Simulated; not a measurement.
## Geometry relaxation of Mg6NO6 (part 1 of 3)

The run: geometry relaxation of Mg6NO6 (slab, 26 atoms in the cell). Method and program: DFT PBE, scalar-relativistic, plane waves, PAW, PAW set soft_1, no spin polarisation.

The structure derives from an entry of the Crystallography Open Database. The input holds or restrains some coordinates. Forces given for the steps count only the free coordinates.

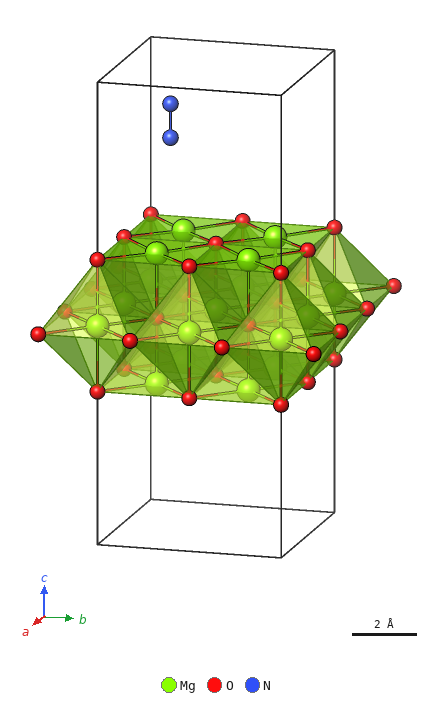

Figure 1. The structure as given in the input (polyhedral view of the cell of the calculation, with the vacuum cut short, seen slightly off an axis; polyhedra are completed across the faces of the cell). An atom can appear more than once, as a periodic image.

### The input
```yaml
crystal:
  lattice:
    - [6.0171792582, 0.0, 0.0]
    - [0.0, 6.0171792582, 0.0]
    - [0.0, 0.0, 20.8799623436]
  atoms:
    - { symbol: Mg, position: [0.25, 0.25, 0.1915712267] }
    - { symbol: Mg, position: [0.25, 0.75, 0.1915712267] }
    - { symbol: Mg, position: [0.75, 0.25, 0.1915712267] }
    - { symbol: Mg, position: [0.75, 0.75, 0.1915712267] }
    - { symbol: O, position: [0.0, 0.0, 0.1915712267] }
    - { symbol: O, position: [0.0, 0.5, 0.1915712267] }
    - { symbol: O, position: [0.5, 0.0, 0.1915712267] }
    - { symbol: O, position: [0.5, 0.5, 0.1915712267] }
    - { symbol: Mg, position: [0.0, 0.0, 0.2936999204] }
    - { symbol: Mg, position: [0.0, 0.5, 0.2936999204] }
    - { symbol: Mg, position: [0.5, 0.0, 0.2936999204] }
    - { symbol: Mg, position: [0.5, 0.5, 0.2936999204] }
    - { symbol: O, position: [0.25, 0.25, 0.293233662] }
    - { symbol: O, position: [0.25, 0.75, 0.293233662] }
    - { symbol: O, position: [0.75, 0.25, 0.293233662] }
    - { symbol: O, position: [0.75, 0.75, 0.293233662] }
    - { symbol: Mg, position: [0.25, 0.25, 0.3942063725] }
    - { symbol: Mg, position: [0.25, 0.75, 0.3942063725] }
    - { symbol: Mg, position: [0.75, 0.25, 0.3942063725] }
    - { symbol: Mg, position: [0.75, 0.75, 0.3942063725] }
    - { symbol: O, position: [0.0, 0.0, 0.3965506358] }
    - { symbol: O, position: [0.0, 0.5, 0.3965506358] }
    - { symbol: O, position: [0.5, 0.0, 0.3965506358] }
    - { symbol: O, position: [0.5, 0.5, 0.3965506358] }
    - { symbol: "N", position: [0.0625, 0.125, 0.5229876455] }
    - { symbol: "N", position: [0.0625, 0.125, 0.5756697328] }
basis:
  ecutwfc: 420
kpoints:
  mp_grid: { grid: [5, 5, 1] }
hamiltonian:
  xc: pbe
  pseudopotentials: { kind: paw, paw: { folder: soft_1 } }
scf:
  occupations: { method: gaussian, width: 0.05 }
output:
  forces: true
  eigenvalues: true
  write_density: true
  write_potential: true
  elf: true
  volumetric_format: npy
relax:
  adjacent_minimum: "off"
  f_tol: 0.025
  max_steps: 16
  constraints:
    - { sites: [0, 1, 2, 3, 4, 5, 6, 7, 8, 9, 10, 11, 12, 13, 14, 15, 16, 17, 18, 19, 20, 21, 22, 23] }
    - { sites: [24, 25], fix: xy }
efield:
  axis: 3
  dipole_correction: true
  ramp_width: 0.04
```

Run on 8 threads of Arm Neoverse N1, 98 GiB of memory available, shared host.

Launched with:
```bash
dft run input.yaml --threads 8 --pin off --max-ram 22528MiB --backend cpu --events-out ev --progress --plain --runs-dir out
```

### The program's output
```
Engine: dft, aarch64-unknown-linux-gnu
Pseudopotentials: kind: paw
Pseudopotential: Mg, paw, valence charge 10, recommended cutoff 420 eV (normal), [file]
Pseudopotential: O, paw, valence charge 6, recommended cutoff 420 eV (normal), [file]
Pseudopotential: N, paw, valence charge 5, recommended cutoff 420 eV (normal), [file]
Functional definition: PBE
  parameter kappa = 0.804
  parameter beta = 0.06672455060314922
  exchange = pbe_x(kappa = kappa, mu = beta*pi^2/3)
  correlation = pbe_c(beta = beta)
Crystal: 26 atoms, lattice volume = 755.989 Å³
Basis set: ecut = 420 eV, 14745 PW (Γ), exchange–correlation on 90×90×288 points (8 copies of the dense FFT grid, shifted against one another)
Bands: 127, of which v1, the nominal top of the filled ones, is band 101 counted from 1 (100 counted from 0)
Symmetry: 1 space group operations
Space group: P1 (ITA 1), of the structure as read, at distance tolerance 9.1e-5 Å
k-points: 13 of 25 (time reversal used)
Non-local potential: Mg, projectors of the file, l = 0: 3, l = 1: 2, l = 2: 1
Non-local potential: O, projectors of the file, l = 0: 2, l = 1: 2, l = 2: 1
Non-local potential: N, projectors of the file, l = 0: 2, l = 1: 2, l = 2: 1
PAW form: soft (Blöchl's): semilocal exchange-correlation on the pseudo side does not see the compensation charge
PAW one-centre angular grid: Mg, 110 points (default); XC on 64 Gauss nodes
PAW one-centre angular grid: O, 110 points (default); XC on 64 Gauss nodes
PAW one-centre angular grid: N, 110 points (default); XC on 64 Gauss nodes
Initial density: superposition of atomic densities (neutral atoms: chi_scale 0, normalization atom)
Initial wavefunctions: pseudopotential atomic-orbital guess
Functional: x = pbe(κ = 0.804, μ = 0.2195149727645171), c = pbe(β = 0.06672455060314922)
SCF iter   1: F=—  HF=-30718.514646 eV  |F-HF|=—  |Δ(HF+E_count)|=         —  Δρ=9.82e-2  dr2=8.33e1  ethr=3.10e-3  p=-0.000 e·Å  D=-1.06e-5 V/Å  ΔV_dip=0.00 eV  dr2_dipole=4.09e-3  V_vac-E_F(+/−)=9.13/9.13 eV  ⟨swp⟩=8.5  Hψ=8035  notcnv=0  defer=91
efield: sawtooth ramp at fractional position 0.8636 (placed from the atoms, in the widest stretch of the axis that holds none; the zero of the levels goes with the place), width 0.0400; the density the first Hamiltonian is built on has a dipole p = -0.000 e·Å; the dipole correction subtracts the counter field D = -1.06e-5 V/Å, which shifts the + side's vacuum level by +0.00 eV against the − side's; the planar-averaged density in the ramp window peaks in size at 2.6e-5 e/Å³
preconditioner: auto → Resta (q_TF=auto, 2.190 Å⁻¹)  ε∞=1.8  [insulator: Δε(μ)=6.431 eV  Ē_g=15.975 eV  σ=0.050 eV  W_gap=1.00  n_scr=130 (ndim 8)  ℏωp=13.9 eV  f_vac=0.570  D(μ)=0.00/eV (n_scr^D=0)  ε∞_Penn≈1.8  vacuum switching on, ρ_ref=1.9e-2 e/Å³]
SCF iter   2: F=—  HF=-30695.665307 eV  |F-HF|=—  |Δ(HF+E_count)|=    2.28e1  Δρ=5.05e-2  dr2=8.68e0  ethr=3.10e-3  p=-0.076 e·Å  D=-1.83e-2 V/Å  ΔV_dip=0.38 eV  dr2_dipole=9.48e-4  V_vac-E_F(+/−)=4.50/4.12 eV  ⟨swp⟩=3.8  Hψ=3201  notcnv=0  defer=270
SCF iter   3: F=—  HF=-30693.738598 eV  |F-HF|=—  |Δ(HF+E_count)|=    1.93e0  Δρ=1.58e-2  dr2=1.56e0  ethr=3.10e-3  p=-0.062 e·Å  D=-1.49e-2 V/Å  ΔV_dip=0.31 eV  dr2_dipole=1.38e-5  V_vac-E_F(+/−)=4.59/4.28 eV  ⟨swp⟩=2.0  Hψ=2617  notcnv=0  defer=270
SCF iter   4: F=—  HF=-30693.622105 eV  |F-HF|=—  |Δ(HF+E_count)|=   1.16e-1  Δρ=9.50e-3  dr2=5.60e-1  ethr=7.71e-4  p=-0.057 e·Å  D=-1.36e-2 V/Å  ΔV_dip=0.28 eV  dr2_dipole=9.17e-4  V_vac-E_F(+/−)=3.67/3.39 eV  ⟨swp⟩=3.2  Hψ=2709  notcnv=0  defer=268
SCF iter   5: F=—  HF=-30693.508593 eV  |F-HF|=—  |Δ(HF+E_count)|=   1.14e-1  Δρ=1.70e-3  dr2=2.45e-2  ethr=2.77e-4  p=-0.086 e·Å  D=-2.05e-2 V/Å  ΔV_dip=0.43 eV  dr2_dipole=1.73e-4  V_vac-E_F(+/−)=3.70/3.27 eV  ⟨swp⟩=2.0  Hψ=2666  notcnv=0  defer=272
SCF iter   6: F=—  HF=-30693.509628 eV  |F-HF|=—  |Δ(HF+E_count)|=   1.03e-3  Δρ=1.35e-3  dr2=1.46e-2  ethr=1.21e-5  p=-0.068 e·Å  D=-1.62e-2 V/Å  ΔV_dip=0.34 eV  dr2_dipole=2.77e-4  V_vac-E_F(+/−)=3.72/3.39 eV  ⟨swp⟩=2.3  Hψ=2138  notcnv=0  defer=272
SCF iter   7: F=—  HF=-30693.508043 eV  |F-HF|=—  |Δ(HF+E_count)|=   1.59e-3  Δρ=3.19e-4  dr2=1.06e-3  ethr=7.22e-6  p=-0.079 e·Å  D=-1.89e-2 V/Å  ΔV_dip=0.40 eV  dr2_dipole=6.88e-8  V_vac-E_F(+/−)=3.76/3.36 eV  ⟨swp⟩=2.0  Hψ=2170  notcnv=0  defer=272
SCF iter   8: F=—  HF=-30693.508181 eV  |F-HF|=—  |Δ(HF+E_count)|=   1.38e-4  Δρ=1.59e-4  dr2=6.79e-5  ethr=5.22e-7  p=-0.079 e·Å  D=-1.89e-2 V/Å  ΔV_dip=0.40 eV  dr2_dipole=8.25e-8  V_vac-E_F(+/−)=3.74/3.34 eV  ⟨swp⟩=2.0  Hψ=1993  notcnv=0  defer=272
SCF iter   9: F=—  HF=-30693.508296 eV  |F-HF|=—  |Δ(HF+E_count)|=   1.15e-4  Δρ=2.71e-5  dr2=3.45e-6  ethr=7.74e-9  p=-0.079 e·Å  D=-1.90e-2 V/Å  ΔV_dip=0.40 eV  dr2_dipole=4.52e-10  V_vac-E_F(+/−)=3.74/3.34 eV  ⟨swp⟩=30.6  Hψ=21657  notcnv=0
SCF iter  10: F=-30693.508299 eV  HF=-30693.508299 eV  |F-HF|=6.79e-7  |Δ(HF+E_count)|=   3.59e-6  Δρ=1.32e-5  dr2=1.09e-6  ethr=1.71e-9  p=-0.079 e·Å  D=-1.90e-2 V/Å  ΔV_dip=0.40 eV  dr2_dipole=3.27e-10  V_vac-E_F(+/−)=3.74/3.34 eV  ⟨swp⟩=13.0  Hψ=12858  notcnv=0
SCF 1 converged in 10 iterations: F = -30693.508299 eV  dr2 = 1.09e-6
  greatest PAW one-centre occupation: 1.000 electrons in one spin orbital (limit 2), on the Mg atom at site 8 (counted from 0), in its partial waves of l = 0
relax step   1: F+E_penalty+E_count = -30693.50829875 eV  Δ(F+E_penalty+E_count) = +0.000e0 eV  max|allowed force component| = 5.267e-1 eV/Å  Δτ_max = 0.0000 Å  (10 SCF iters, dr2 threshold 1.56e-5 eV, accepted)
Initial density: handed on by an earlier stage of this run
Initial wavefunctions: those handed on with the density
iter 1 solved again at ethr=2.67e-4 eV; its pass at ethr=3.10e-3 eV (dr2=5.40e-1 eV) is discarded
SCF iter   1: F=—  HF=-30693.614212 eV  |F-HF|=—  |Δ(HF+E_count)|=         —  Δρ=1.79e-2  dr2=5.50e-1  ethr=2.67e-4  p=-0.079 e·Å  D=-1.90e-2 V/Å  ΔV_dip=0.40 eV  dr2_dipole=1.08e-3  V_vac-E_F(+/−)=3.68/3.29 eV  ⟨swp⟩=2.0  Hψ=5677  notcnv=0  defer=225
efield: sawtooth ramp at fractional position 0.8636 (handed on by an earlier solve), width 0.0400; the density the first Hamiltonian is built on has a dipole p = -0.079 e·Å; the dipole correction subtracts the counter field D = -1.90e-2 V/Å, which shifts the + side's vacuum level by +0.40 eV against the − side's; the planar-averaged density in the ramp window peaks in size at 2.1e-5 e/Å³
preconditioner: auto → Resta (q_TF=auto, 2.190 Å⁻¹)  ε∞=2.3  [insulator: Δε(μ)=3.158 eV  Ē_g=12.182 eV  σ=0.050 eV  W_gap=1.00  n_scr=130 (ndim 8)  ℏωp=13.8 eV  f_vac=0.606  D(μ)=0.00/eV (n_scr^D=0)  ε∞_Penn≈2.3  vacuum switching on, ρ_ref=1.1e-2 e/Å³]
SCF iter   2: F=—  HF=-30693.598914 eV  |F-HF|=—  |Δ(HF+E_count)|=   1.53e-2  Δρ=8.98e-3  dr2=1.92e-1  ethr=2.67e-4  p=-0.120 e·Å  D=-2.87e-2 V/Å  ΔV_dip=0.60 eV  dr2_dipole=2.38e-3  V_vac-E_F(+/−)=3.87/3.27 eV  ⟨swp⟩=3.0  Hψ=2168  notcnv=0  defer=225
SCF iter   3: F=—  HF=-30693.597763 eV  |F-HF|=—  |Δ(HF+E_count)|=   1.15e-3  Δρ=5.17e-3  dr2=1.14e-1  ethr=9.50e-5  p=-0.055 e·Å  D=-1.31e-2 V/Å  ΔV_dip=0.27 eV  dr2_dipole=1.75e-3  V_vac-E_F(+/−)=3.67/3.40 eV  ⟨swp⟩=3.0  Hψ=2168  notcnv=0  defer=227
SCF iter   4: F=—  HF=-30693.580565 eV  |F-HF|=—  |Δ(HF+E_count)|=   1.72e-2  Δρ=3.55e-4  dr2=3.56e-4  ethr=5.64e-5  p=-0.077 e·Å  D=-1.84e-2 V/Å  ΔV_dip=0.38 eV  dr2_dipole=2.21e-7  V_vac-E_F(+/−)=3.75/3.36 eV  ⟨swp⟩=2.0  Hψ=2652  notcnv=0  defer=241
SCF iter   5: F=—  HF=-30693.581025 eV  |F-HF|=—  |Δ(HF+E_count)|=   4.60e-4  Δρ=8.00e-5  dr2=2.83e-5  ethr=1.76e-7  p=-0.077 e·Å  D=-1.84e-2 V/Å  ΔV_dip=0.38 eV  dr2_dipole=7.70e-8  V_vac-E_F(+/−)=3.74/3.36 eV  ⟨swp⟩=3.0  Hψ=2086  notcnv=0  defer=241
SCF iter   6: F=-30693.581017 eV  HF=-30693.581031 eV  |F-HF|=1.36e-5  |Δ(HF+E_count)|=   5.88e-6  Δρ=5.26e-5  dr2=1.68e-5  ethr=8.58e-9  p=-0.077 e·Å  D=-1.83e-2 V/Å  ΔV_dip=0.38 eV  dr2_dipole=2.46e-9  V_vac-E_F(+/−)=3.74/3.35 eV  ⟨swp⟩=25.0  Hψ=17650  notcnv=0
SCF 2 converged in 6 iterations: F = -30693.581017 eV  dr2 = 1.68e-5
[... from here on the iterations of each SCF are left out, up to the last one ...]
relax step   2: F+E_penalty+E_count = -30693.58101731 eV  Δ(F+E_penalty+E_count) = -7.272e-2 eV  max|allowed force component| = 1.843e-1 eV/Å  Δτ_max = 0.1954 Å  (6 SCF iters, dr2 threshold 1.73e-5 eV, accepted)
efield: sawtooth ramp at fractional position 0.8636 (handed on by an earlier solve), width 0.0400; the density the first Hamiltonian is built on has a dipole p = -0.077 e·Å; the dipole correction subtracts the counter field D = -1.83e-2 V/Å, which shifts the + side's vacuum level by +0.38 eV against the − side's; the planar-averaged density in the ramp window peaks in size at 2.2e-5 e/Å³
preconditioner: auto → Resta (q_TF=auto, 2.190 Å⁻¹)  ε∞=2.3  [insulator: Δε(μ)=3.145 eV  Ē_g=12.165 eV  σ=0.050 eV  W_gap=1.00  n_scr=130 (ndim 8)  ℏωp=13.8 eV  f_vac=0.605  D(μ)=0.00/eV (n_scr^D=0)  ε∞_Penn≈2.3  vacuum switching on, ρ_ref=1.1e-2 e/Å³]
SCF 3 converged in 7 iterations: F = -30693.623314 eV  dr2 = 4.02e-7
relax step   3: F+E_penalty+E_count = -30693.62331446 eV  Δ(F+E_penalty+E_count) = -4.230e-2 eV  max|allowed force component| = 1.562e-1 eV/Å  Δτ_max = 0.1950 Å  (7 SCF iters, dr2 threshold 2.12e-6 eV, accepted)
efield: sawtooth ramp at fractional position 0.8636 (handed on by an earlier solve), width 0.0400; the density the first Hamiltonian is built on has a dipole p = -0.076 e·Å; the dipole correction subtracts the counter field D = -1.82e-2 V/Å, which shifts the + side's vacuum level by +0.38 eV against the − side's; the planar-averaged density in the ramp window peaks in size at 2.1e-5 e/Å³
preconditioner: auto → Resta (q_TF=auto, 2.190 Å⁻¹)  ε∞=2.3  [insulator: Δε(μ)=3.155 eV  Ē_g=12.153 eV  σ=0.050 eV  W_gap=1.00  n_scr=130 (ndim 8)  ℏωp=13.8 eV  f_vac=0.605  D(μ)=0.00/eV (n_scr^D=0)  ε∞_Penn≈2.3  vacuum switching on, ρ_ref=1.1e-2 e/Å³]
SCF 4 converged in 7 iterations: F = -30693.647323 eV  dr2 = 4.18e-7
relax step   4: F+E_penalty+E_count = -30693.64732310 eV  Δ(F+E_penalty+E_count) = -2.401e-2 eV  max|allowed force component| = 4.888e-2 eV/Å  Δτ_max = 0.1949 Å  (7 SCF iters, dr2 threshold 2.99e-6 eV, accepted)
efield: sawtooth ramp at fractional position 0.8636 (handed on by an earlier solve), width 0.0400; the density the first Hamiltonian is built on has a dipole p = -0.077 e·Å; the dipole correction subtracts the counter field D = -1.83e-2 V/Å, which shifts the + side's vacuum level by +0.38 eV against the − side's; the planar-averaged density in the ramp window peaks in size at 2.1e-5 e/Å³
preconditioner: auto → Resta (q_TF=auto, 2.190 Å⁻¹)  ε∞=2.3  [insulator: Δε(μ)=3.170 eV  Ē_g=12.143 eV  σ=0.050 eV  W_gap=1.00  n_scr=130 (ndim 8)  ℏωp=13.8 eV  f_vac=0.605  D(μ)=0.00/eV (n_scr^D=0)  ε∞_Penn≈2.3  vacuum switching on, ρ_ref=1.1e-2 e/Å³]
SCF 5 converged in 8 iterations: F = -30693.660461 eV  dr2 = 6.73e-8
relax step   5: F+E_penalty+E_count = -30693.66046141 eV  Δ(F+E_penalty+E_count) = -1.314e-2 eV  max|allowed force component| = 2.982e-2 eV/Å  Δτ_max = 0.1950 Å  (8 SCF iters, accepted)
efield: sawtooth ramp at fractional position 0.8636 (handed on by an earlier solve), width 0.0400; the density the first Hamiltonian is built on has a dipole p = -0.077 e·Å; the dipole correction subtracts the counter field D = -1.85e-2 V/Å, which shifts the + side's vacuum level by +0.39 eV against the − side's; the planar-averaged density in the ramp window peaks in size at 2.2e-5 e/Å³
preconditioner: auto → Resta (q_TF=auto, 2.190 Å⁻¹)  ε∞=2.3  [insulator: Δε(μ)=3.183 eV  Ē_g=12.134 eV  σ=0.050 eV  W_gap=1.00  n_scr=130 (ndim 8)  ℏωp=13.8 eV  f_vac=0.606  D(μ)=0.00/eV (n_scr^D=0)  ε∞_Penn≈2.3  vacuum switching on, ρ_ref=1.1e-2 e/Å³]
SCF 6 converged in 8 iterations: F = -30693.667238 eV  dr2 = 5.96e-8
relax step   6: F+E_penalty+E_count = -30693.66723760 eV  Δ(F+E_penalty+E_count) = -6.776e-3 eV  max|allowed force component| = 1.225e-2 eV/Å  Δτ_max = 0.1950 Å  (8 SCF iters, accepted)
efield: sawtooth ramp at fractional position 0.8636 (handed on by an earlier solve), width 0.0400; the density the first Hamiltonian is built on has a dipole p = -0.078 e·Å; the dipole correction subtracts the counter field D = -1.87e-2 V/Å, which shifts the + side's vacuum level by +0.39 eV against the − side's; the planar-averaged density in the ramp window peaks in size at 2.1e-5 e/Å³
preconditioner: auto → Resta (q_TF=auto, 2.190 Å⁻¹)  ε∞=2.3  [insulator: Δε(μ)=3.188 eV  Ē_g=12.126 eV  σ=0.050 eV  W_gap=1.00  n_scr=130 (ndim 8)  ℏωp=13.8 eV  f_vac=0.606  D(μ)=0.00/eV (n_scr^D=0)  ε∞_Penn≈2.3  vacuum switching on, ρ_ref=1.1e-2 e/Å³]
SCF 7 converged in 8 iterations: F = -30693.670293 eV  dr2 = 4.76e-8
relax step   7: F+E_penalty+E_count = -30693.67029348 eV  Δ(F+E_penalty+E_count) = -3.056e-3 eV  max|allowed force component| = 6.150e-3 eV/Å  Δτ_max = 0.1896 Å  (8 SCF iters, accepted)
efield: sawtooth ramp at fractional position 0.8636 (handed on by an earlier solve), width 0.0400; the density the first Hamiltonian is built on has a dipole p = -0.079 e·Å; the dipole correction subtracts the counter field D = -1.89e-2 V/Å, which shifts the + side's vacuum level by +0.39 eV against the − side's; the planar-averaged density in the ramp window peaks in size at 2.2e-5 e/Å³
preconditioner: auto → Resta (q_TF=auto, 2.190 Å⁻¹)  ε∞=2.3  [insulator: Δε(μ)=3.149 eV  Ē_g=12.120 eV  σ=0.050 eV  W_gap=1.00  n_scr=130 (ndim 8)  ℏωp=13.8 eV  f_vac=0.606  D(μ)=0.00/eV (n_scr^D=0)  ε∞_Penn≈2.3  vacuum switching on, ρ_ref=1.1e-2 e/Å³]
SCF 8 converged in 8 iterations: F = -30693.671196 eV  dr2 = 4.11e-8
relax step   8: F+E_penalty+E_count = -30693.67119618 eV  Δ(F+E_penalty+E_count) = -9.027e-4 eV  max|allowed force component| = 1.974e-3 eV/Å  Δτ_max = 0.1378 Å  (8 SCF iters, accepted)
SCF iter   1: F=—  HF=-30693.679069 eV  |F-HF|=—  |Δ(HF+E_count)|=         —  Δρ=8.35e-3  dr2=1.12e-1  ethr=5.31e-4  p=-0.079 e·Å  D=-1.90e-2 V/Å  ΔV_dip=0.40 eV  dr2_dipole=2.30e-4  V_vac-E_F(+/−)=3.70/3.31 eV  ⟨swp⟩=5.0  Hψ=3910  notcnv=0  defer=202
efield: sawtooth ramp at fractional position 0.8636 (handed on by an earlier solve), width 0.0400; the density the first Hamiltonian is built on has a dipole p = -0.079 e·Å; the dipole correction subtracts the counter field D = -1.90e-2 V/Å, which shifts the + side's vacuum level by +0.40 eV against the − side's; the planar-averaged density in the ramp window peaks in size at 2.1e-5 e/Å³
preconditioner: auto → Resta (q_TF=auto, 2.190 Å⁻¹)  ε∞=2.3  [insulator: Δε(μ)=3.115 eV  Ē_g=12.118 eV  σ=0.050 eV  W_gap=1.00  n_scr=130 (ndim 8)  ℏωp=13.8 eV  f_vac=0.606  D(μ)=0.00/eV (n_scr^D=0)  ε∞_Penn≈2.3  vacuum switching on, ρ_ref=1.1e-2 e/Å³]
SCF iter   2: F=—  HF=-30693.673971 eV  |F-HF|=—  |Δ(HF+E_count)|=   5.10e-3  Δρ=4.14e-3  dr2=3.74e-2  ethr=5.55e-5  p=-0.101 e·Å  D=-2.41e-2 V/Å  ΔV_dip=0.50 eV  dr2_dipole=5.00e-4  V_vac-E_F(+/−)=3.78/3.28 eV  ⟨swp⟩=2.0  Hψ=2626  notcnv=0  defer=223
SCF iter   3: F=—  HF=-30693.673874 eV  |F-HF|=—  |Δ(HF+E_count)|=   9.74e-5  Δρ=2.30e-3  dr2=2.08e-2  ethr=1.85e-5  p=-0.069 e·Å  D=-1.65e-2 V/Å  ΔV_dip=0.34 eV  dr2_dipole=3.50e-4  V_vac-E_F(+/−)=3.69/3.34 eV  ⟨swp⟩=2.0  Hψ=2128  notcnv=0  defer=223
SCF iter   4: F=—  HF=-30693.670996 eV  |F-HF|=—  |Δ(HF+E_count)|=   2.88e-3  Δρ=1.63e-4  dr2=6.78e-5  ethr=1.03e-5  p=-0.080 e·Å  D=-1.91e-2 V/Å  ΔV_dip=0.40 eV  dr2_dipole=8.09e-8  V_vac-E_F(+/−)=3.72/3.32 eV  ⟨swp⟩=2.0  Hψ=2098  notcnv=0  defer=223
SCF iter   5: F=—  HF=-30693.671395 eV  |F-HF|=—  |Δ(HF+E_count)|=   3.98e-4  Δρ=3.12e-5  dr2=4.71e-6  ethr=3.36e-8  p=-0.080 e·Å  D=-1.90e-2 V/Å  ΔV_dip=0.40 eV  dr2_dipole=5.38e-8  V_vac-E_F(+/−)=3.72/3.32 eV  ⟨swp⟩=2.0  Hψ=2792  notcnv=0  defer=229
SCF iter   6: F=—  HF=-30693.671394 eV  |F-HF|=—  |Δ(HF+E_count)|=   4.60e-7  Δρ=1.35e-5  dr2=9.43e-7  ethr=2.33e-9  p=-0.080 e·Å  D=-1.90e-2 V/Å  ΔV_dip=0.40 eV  dr2_dipole=1.14e-9  V_vac-E_F(+/−)=3.71/3.32 eV  ⟨swp⟩=2.0  Hψ=2072  notcnv=0  defer=229
SCF iter   7: F=—  HF=-30693.671394 eV  |F-HF|=—  |Δ(HF+E_count)|=   1.37e-7  Δρ=5.08e-6  dr2=1.03e-7  ethr=4.67e-10  p=-0.080 e·Å  D=-1.90e-2 V/Å  ΔV_dip=0.40 eV  dr2_dipole=5.72e-10  V_vac-E_F(+/−)=3.71/3.32 eV  ⟨swp⟩=2.0  Hψ=2018  notcnv=0  defer=229
SCF iter   8: F=-30693.671394 eV  HF=-30693.671394 eV  |F-HF|=4.88e-9  |Δ(HF+E_count)|=   4.17e-8  Δρ=1.52e-6  dr2=1.17e-8  ethr=4.95e-11  p=-0.079 e·Å  D=-1.90e-2 V/Å  ΔV_dip=0.40 eV  dr2_dipole=4.01e-11  V_vac-E_F(+/−)=3.71/3.32 eV  ⟨swp⟩=21.1  Hψ=12769  notcnv=0
SCF 9 converged in 8 iterations: F = -30693.671394 eV  dr2 = 1.17e-8
relax step   9: F+E_penalty+E_count = -30693.67139401 eV  Δ(F+E_penalty+E_count) = -1.978e-4 eV  max|allowed force component| = 6.623e-4 eV/Å  Δτ_max = 0.0836 Å  (8 SCF iters, accepted)
```

Cost: the PBE relaxation behind this (26 atoms in its input) needed 6.3 min on 8 threads of Arm Neoverse N1. The machine was shared with other jobs. The program was a development build.
